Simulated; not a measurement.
# CaO: states at the band edges and the Seebeck coefficient

CaO, hexagonal, space group P6₃/mmc (No. 194); a = 3.909 Å and c = 4.683 Å. Bands from the unnamed code (r²SCAN, 15 × 15 × 12 k-points) were interpolated to a fine mesh. Transport follows from them with one relaxation time τ for all states and with bands that stay as they are when carriers are added. The cell was relaxed with LDA.

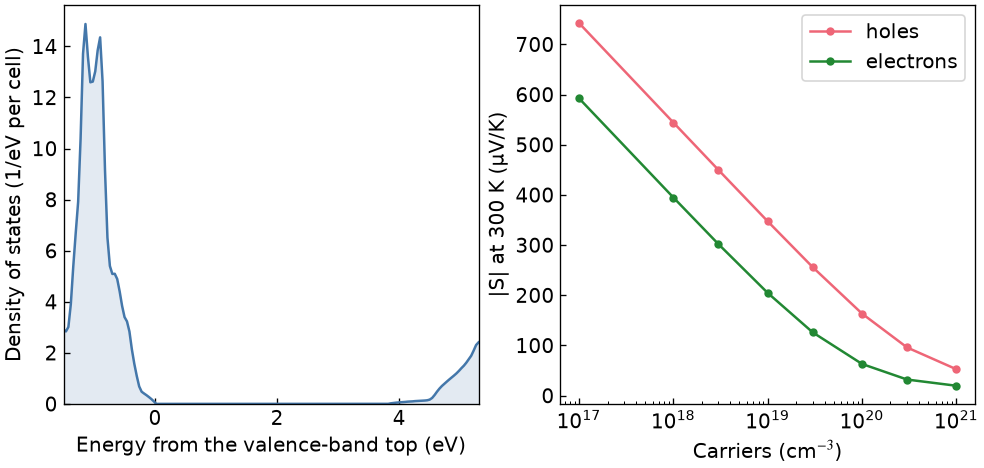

The computed gap is 3.83 eV; gaps from r²SCAN are as a rule too small. Within 0.3 eV of the edges of the gap the cell has 0.12 states below and 0.016 above, both spins counted. Where an edge holds more states, the same number of carriers leaves the Fermi level further out of the band, so |S| is larger for holes: 163 against 63 µV/K for electrons at 10²⁰ cm⁻³. This is not the usual form of CaO, which has the space group Fm3̄m.

Measured cost of this study's runs, whether or not they are used above (unnamed code, r2SCAN, CaO, 4 atoms, k-mesh 9×9×6, cutoff 500 eV), all on 2 threads of Arm Neoverse V2, shared host:

| run | dense mesh | wall time |
| --- | --- | --- |
| SCF | – | 3.8 s |
| SCF, dense-mesh levels and bands, from a saved state | 15×15×12 | 12 s |
| SCF and states at listed k-points, from a saved state | – | 11 s |
